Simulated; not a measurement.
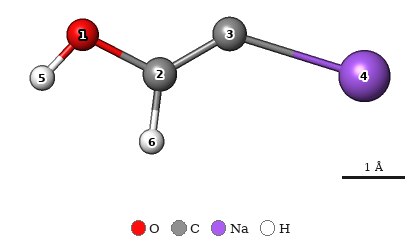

*The structure as given in the input (ball-and-stick view, seen on its broad side; atoms are numbered from 1 in the order of the input). Sticks mark near contacts.*

Bond lengths as drawn: C–C 1.32 Å, C–H 1.10 Å, C–Na 2.32 Å, C–O 1.42 Å and H–O 0.96 Å.

Single-point calculation, with input and output: C$_{2}$H$_{2}$NaO (charge −1)

C$_{2}$H$_{2}$NaO, charge −1, SMILES OC=[C-][Na], computed with RKS r2SCAN-D4/def2-TZVPPD.

The geometry is a minimum found at another level. The geometry comes from this level: PBE0-D4/def2-TZVPD.

Input file
```yaml
crystal:
  periodic: [false, false, false]
  atoms:
    - {symbol: O, position_ang: [-0.123886, 1.306625, -0.899155]}
    - {symbol: C, position_ang: [-0.100478, 0.157446, -0.061141]}
    - {symbol: C, position_ang: [0.918897, -0.675898, -0.011023]}
    - {symbol: Na, position_ang: [1.315467, -2.609963, 1.201517]}
    - {symbol: H, position_ang: [-0.972498, 1.736153, -0.743281]}
    - {symbol: H, position_ang: [-1.037512, 0.085626, 0.513073]}
basis:
  gaussian: {orbitals: "def2-TZVPPD.json"}
total_charge: -1
hamiltonian: {xc: r2scan, dispersion: d4}
```

Run on 2 threads of Arm Neoverse V2, 23 GiB of memory available, shared host.

Launch command:
```bash
dft run in.yaml --threads 2 --pin off --events-out ev --progress --plain --max-ram 4352MiB
```

Log
```
Functional definition: r2SCAN
  name "r2SCAN"
  cite "Furness, Kaplan, Ning, Perdew & Sun, J. Phys. Chem. Lett. 11, 8208 (2020) doi:10.1021/acs.jpclett.0c02405"
  cite "Furness, Kaplan, Ning, Perdew & Sun, J. Phys. Chem. Lett. 11, 9248 (2020) doi:10.1021/acs.jpclett.0c03077"
  parent r2scan
  parameter k0 = 0.174
  parameter k1 = 0.065
  parameter a1 = 4.9479
  exchange = r2scan_x(k0 = k0, k1 = k1, a1 = a1)
  correlation = r2scan_c
968 factors; their error is unknown
mean field evaluation 1: about -8552.2474 eV, gradient 6.4e1 eV
mean field evaluation 2: about -8420.6617 eV, gradient 1.2e2 eV
mean field evaluation 4: about -8558.5511 eV, gradient 4.3e1 eV
mean field evaluation 8: about -8563.2150 eV, gradient 1.8e1 eV
mean field evaluation 16: about -8565.2242 eV, gradient 2.5e-1 eV
mean field evaluation 32: about -8558.9500 eV, gradient 2.1e1 eV
mean field -8565.20292752 eV, -314.7654018834 hartree, gradient 5.3e-5 eV, S^2 0.000000; 3 other end points of the search recorded, 0 dependent functions left out
reference -8565.20295059 eV, -314.7654027311 hartree; 17, 17 occupied and 166, 166 virtual orbitals, 968 factors
Total energy: -8565.22829064 eV, -314.7663339607 hartree
```

Summary

- outcome: converged
- total energy: −8565.2283 eV
- mean-field energy: −8565.2030 eV
- dispersion energy: −0.0253 eV
- SCF solution under orbital rotations: stable
- wall time: 10 s (CPU time 19 s)
- peak memory: 0.27 GiB
